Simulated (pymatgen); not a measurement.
# MnHg: powder lines of still and of vibrating atoms

MnHg in the cubic space group Pm3̄m; a = 3.315 Å. The lines were computed for Cu Kα₁ radiation (1.5406 Å) by kinematic theory, once with the atoms at rest and then with B factors that average 0.43 Å², 0.87 Å² and 1.74 Å². Each pattern is scaled to its strongest line; the right panel compares each line with its height for atoms at rest, relative to the line at the lowest angle.

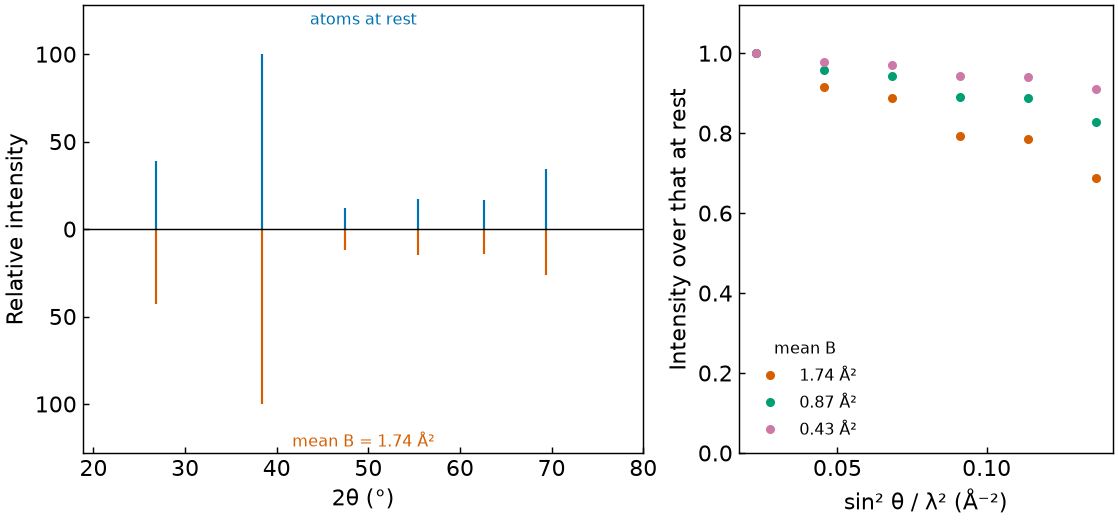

Thermal motion leaves every line where it is and weakens it by exp(−2B sin² θ/λ²), the more the higher the angle. (211) at 69.39°, the line at the highest angle that all runs share, keeps 69 % of its intensity when B averages 1.74 Å², measured against (100) at 26.87°. The formula with that mean B gives 67 %.

What the underlying runs cost (pymatgen, X-ray powder pattern, MnHg): 4 runs, 1.4 to 1.5 s each, on 1 thread of Arm Neoverse V1, shared host.
